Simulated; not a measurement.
# Which axis? Three views of Ba₂Si

Ba₂Si in the orthorhombic space group Pnma; a = 8.149 Å, b = 5.192 Å and c = 9.871 Å. Cell and atoms were relaxed with LDA.

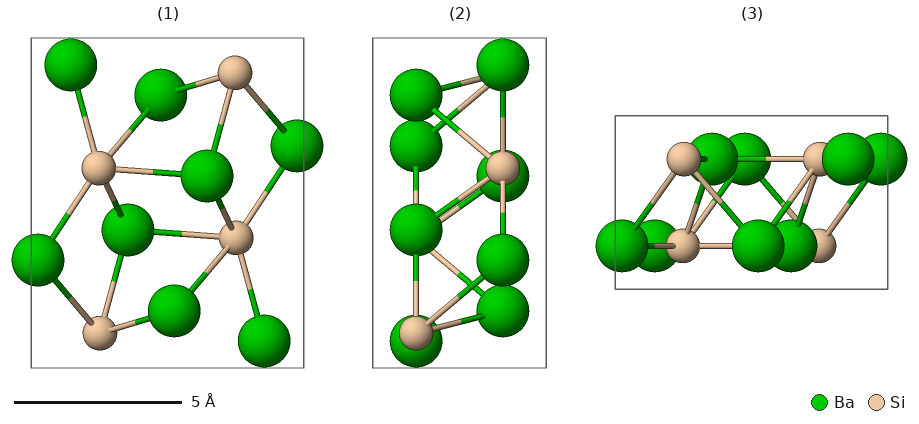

**Panel (1) looks down which axis?** Down b: its outline is spanned by a and c (8.15 by 9.87 Å), which the scale bar confirms.

**Panel (2) looks down which axis?** Down a: its outline is spanned by b and c (5.19 by 9.87 Å), which the scale bar confirms.

**Panel (3) looks down which axis?** Down c: its outline is spanned by a and b (8.15 by 5.19 Å), which the scale bar confirms.

Whether Ba₂Si takes this structure at room conditions isn't tested here.

The run (cell relaxation, LDA, Ba2Si, 12 atoms, k-mesh 5×7×4, cutoff 420 eV) took 3.7 min on 1 thread of Intel Xeon Platinum 8488C (Sapphire Rapids), shared host.
